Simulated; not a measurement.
# Structure of Rb₂PtC₂

Rb₂PtC₂ in the trigonal space group P3̄m1, a = 5.214 Å and c = 5.164 Å. The picture shows the structure after relaxing cell and atoms with LDA.

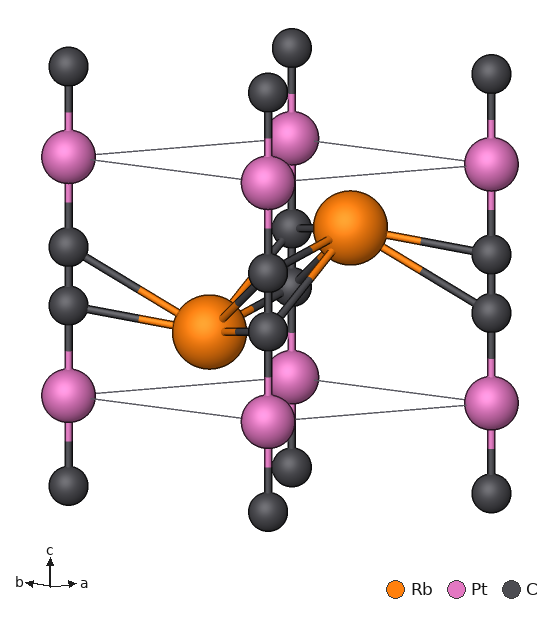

Thin lines mark the conventional cell. Atoms beyond the cell are drawn where they complete the neighbours of those inside.

## Read from the plot

1. How many C atoms surround each Rb, and how far away?
2. By how many C atoms is Pt surrounded, and in which shape?

## Answers

1. Six C, three at 3.05 Å and three at 3.50 Å.
2. Two C, in a straight line, 1.95 Å away.

Whether Rb₂PtC₂ takes this structure at room conditions isn't tested here.

Run time: 9.2 s on 4 threads of Arm Neoverse V2, shared host (cell relaxation, LDA, Rb2PtC2, 5 atoms, k-mesh 6×6×6, cutoff 420 eV).
